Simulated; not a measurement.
# Pd (Fm-3m) as a conductor: channels at the Fermi level, part 3 of 3

Aim: how many channels does Pd (Fm-3m) offer at the Fermi level, and how does that depend on direction?

unnamed code; plane-wave DFT, PBE, PAW files; ballistic transport by layer matching (Landauer), zero bias.

So far. Step 6 (Current along the normal of (211)): The ballistic conductance of the lead is 1.8e15 S/m², 4.7 % over the 1.7e15 S/m² of the last finished run, within the error estimates, leads' steps apart, of 6.8 and 2.6 %.

### 10. Transmission mesh of span 130 Å: output.transmission.kmesh = [56, 56]

This rung of the mesh ladder takes 56×56 points.

Input file input.yaml:

```yaml
crystal:
  lattice:
    - [2.7505039575, 0.0, 0.0]
    - [-1.3752519787, 2.3820063004, 0.0]
    - [0.0, 0.0, 6.7373312313]
  atoms:
    - { symbol: Pd, position: [0.0, 0.0, 0.0] }
    - { symbol: Pd, position: [0.3333333333, 0.6666666667, 0.3333333333] }
    - { symbol: Pd, position: [0.6666666667, 0.3333333333, 0.6666666667] }
hamiltonian:
  xc: pbe
scf:
  occupations: { method: fermi_dirac, width: 0.05 }
kpoints:
  mp_grid: { grid: [16, 16, 6] }
output:
  transmission:
    leads: [[0, 0]]
    kmesh: [56, 56]
    e_range: [-0.27, 0.27]
    de: 0.036
```

Command:

```sh
> dft run input.yaml --threads 4 --pin off --max-ram 14336MiB --backend cpu --events-out ev --progress --plain --runs-dir out
```

Numbers of over 12 decimals in the logs are rounded to 6 here.

The program printed:

```text
[...]
Crystal: 3 atoms, lattice volume = 44.141 Å³
Basis set: ecut = 420 eV, 857 PW (Γ)
Bands: 33, of which v1, the nominal top of the filled ones, is band 27 counted from 1 (26 counted from 0)
Symmetry: 36 space group operations
[...]
k-points: 162 of 1536
[...]
SCF iter   1: F=—  HF=-20918.534073 eV  |F-HF|=—  |Δ(HF+E_count)|=         —  Δρ=4.44e-3  dr2=6.42e-3  ethr=1.77e-3  ⟨swp⟩=6.0  Hψ=21975  notcnv=0  defer=7
[...]
SCF iter   6: F=-20918.533596 eV  HF=-20918.533596 eV  |F-HF|=1.78e-9  |Δ(HF+E_count)|=   3.18e-8  Δρ=5.17e-6  dr2=6.81e-9  ethr=1.85e-10  ⟨swp⟩=3.7  Hψ=11641  notcnv=0
SCF 1 converged in 6 iterations: F = -20918.533596 eV  dr2 = 6.81e-9
[...]
transmission: 348 of 3480 steps passed
transmission: 696 of 3480 steps passed
[...]
transmission: 3480 of 3480 steps passed
SCF converged after 6 iterations
Free energy (F): -20918.533596 eV
[...]
Internal energy: -20918.478261 eV  (E = F + TS)
E sigma→0 (E₀):  -20918.505929 eV
Entropy (-TS):   -0.055335 eV (-18.445 meV/atom)
Fermi energy:    19.904111 eV
[...]
--- Band table (eV; the first three rows and the last of 162) ---
  k-point 0: bands = [... 23 lower, 18.1523, 18.6549, 18.6549, 19.2658, 19.2658, 19.2658, 19.2658, 31.3447, ... 2 higher]
  k-point 1: bands = [... 23 lower, 18.6358, 18.6358, 18.9463, 18.9463, 19.2930, 19.5717, 19.5717, 29.4239, ... 2 higher]
  k-point 2: bands = [... 23 lower, 18.5960, 18.5960, 18.6997, 18.6997, 19.7901, 19.7901, 20.3831, 27.8753, ... 2 higher]
  k-point 161: bands = [... 23 lower, 18.4980, 19.7466, 19.7466, 19.8928, 25.5674, 25.5674, 27.1470, 27.7921, ... 2 higher]
--- Transmission ---
  basis      : 55 plane waves across, 12 finite elements along
  points     : 290, standing for a mesh of 56 x 56
[...]
crystal 0  : Pd3, at the sites [0, 0], period 6.7373 Å: whole cells are its period
[...]
filled         : 17.3 meV over the level at which it is neutral
    channels       : 1.305166e0 a spin
[...]
slowest decay  : 0.0401 /Å at (0.2500, 0.1250)
```

Run time: 2.1 min. Hardware: 4 threads of Arm Neoverse V2, shared host; peak memory 0.43 GiB.

This step gave:

```yaml
free_energy: -20918.5336 eV
energy_at_zero_smearing: -20918.5059 eV
fermi_energy: 19.90 eV
cell_area: 6.552 Å²
ballistic_conductance_of_the_lead: 1.68e15 S/m²
estimated_errors_of_the_lead_s_conductance: 0, 1.3, 5.8 % (band edges, k-mesh, distance from neutral)
lead_conductance_per_cell: 1.423 G₀
```

Per spin. The open channels, zone mean, lead by energy, zero at the Fermi level:

```csv
energy (eV),"open channels, zone mean, lead"
-0.270,1.90
-0.234,1.94
-0.198,1.95
-0.162,2.00
-0.126,1.93
-0.090,1.82
-0.054,1.71
-0.018,1.50
0.018,1.31
0.054,1.18
0.090,1.04
0.126,0.936
0.162,0.907
0.198,0.835
0.234,0.766
0.270,0.655
```

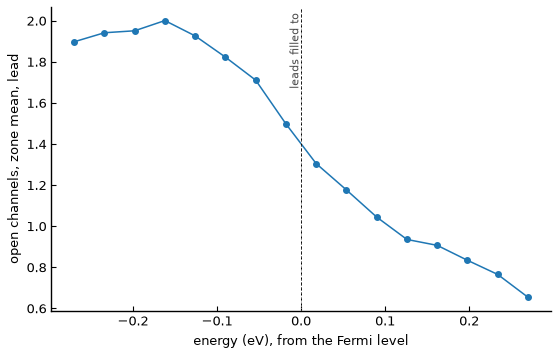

Open channels, zone mean, lead, plotted against energy.

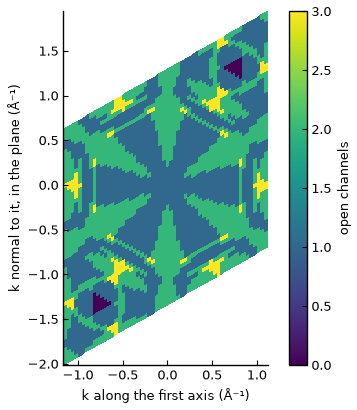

Open channels over k1 and k2. At -0.0180 eV from the Fermi level (the log's summary may quote the solved energy on the other side of it).

K parallel (0, 0); listed up to 1.5 Å⁻¹. Im kz of the slowest decaying states against energy, zero at the Fermi level:

```csv
energy (eV),decay 1 (Å⁻¹),decay 2 (Å⁻¹),decay 3 (Å⁻¹)
-0.270,0.716,0.800,-
-0.234,0.725,0.803,-
-0.198,0.733,0.806,-
-0.162,0.741,0.809,-
-0.126,0.748,0.811,-
-0.090,0.756,0.814,-
-0.054,0.763,0.817,-
-0.018,0.0719,0.770,0.819
0.018,0.125,0.777,0.822
0.054,0.162,0.784,0.824
0.090,0.191,0.790,0.826
0.126,0.215,0.796,0.829
0.162,0.237,0.803,0.831
0.198,0.257,0.809,0.833
0.234,0.275,0.815,0.836
0.270,0.291,0.820,0.838
```

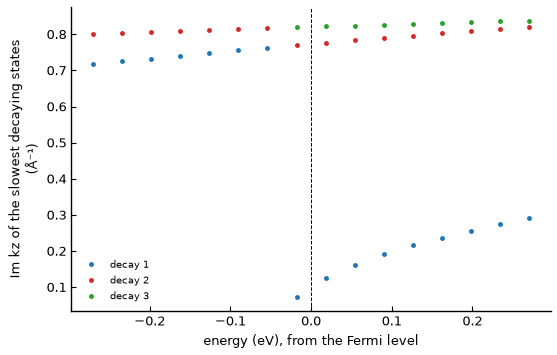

Im kz of the slowest decaying states, plotted against energy.

### 11. Conductance against the mesh

This step: plane-wave DFT, PBE, PAW files; ballistic transport by layer matching (Landauer), zero bias; conductance against the mesh across the current.

Table of ballistic conductance of the lead by span of the mesh:

```csv
span of the mesh (Å),ballistic conductance of the lead (S/m²)
20.0,1.7e15
40.0,1.7e15
80.0,1.7e15
130.0,1.7e15
```

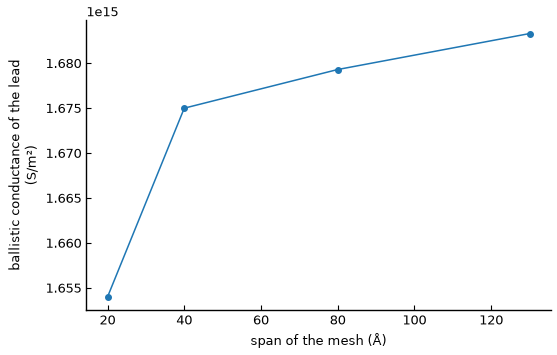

Ballistic conductance of the lead, plotted against span of the mesh.

### 12. What came out

```json
{"Sharvin conductance along the normal of (100)": "1.7e15 S/m²", "Sharvin conductance along the normal of (110)": "1.7e15 S/m²", "Sharvin conductance along the normal of (111)": "1.7e15 S/m²", "Sharvin conductance along the normal of (211)": "1.8e15 S/m²", "DOS at the Fermi level per atom": "2.53 states/eV an atom", "r.m.s. Fermi speed": "3.5e5 m/s", "resistivity × relaxation time": "9.0e-22 Ω m s"}
```

Pd (Fm-3m) conducts ballistically at 1.7 to 1.8×10¹⁵ S/m², above copper's free-electron value, G0 k_F²/4π = 1.14×10¹⁵ S/m² for k_F = 1.36 Å⁻¹. The mean over these directions is 1.7×10¹⁵ S/m²; for a spherical Fermi surface 3/(4 G/A) would give ρλ = 4.3×10⁻¹⁶ Ω m², and narrow wires want a small ρλ. The best direction conducts 4.7 % more than the worst; with an error estimate of up to 6.8 % on each value, that isn't resolved. This Fermi surface has several sheets, so the spherical formula is a guide alone. With the measured resistivity, 10.8 µΩ cm at 300 K (CRC Handbook of Chemistry and Physics, 84th ed., 2003, Electrical Resistivity of Pure Metals), ρτ gives a relaxation time of 8.3 fs and a mean free path near 2.9 nm. A ballistic conductance counts channels; it says nothing of how often electrons scatter.

[Logs are printed without paths, hosts, clocks, repeated set-up lines and the standing remarks that a program may print on its own settings, such as how far it seeks lower states.]

[Hosts, paths, dates, database ids (printed as entryN), source tags and the programs' standing remarks are cut or masked in the printed files.]
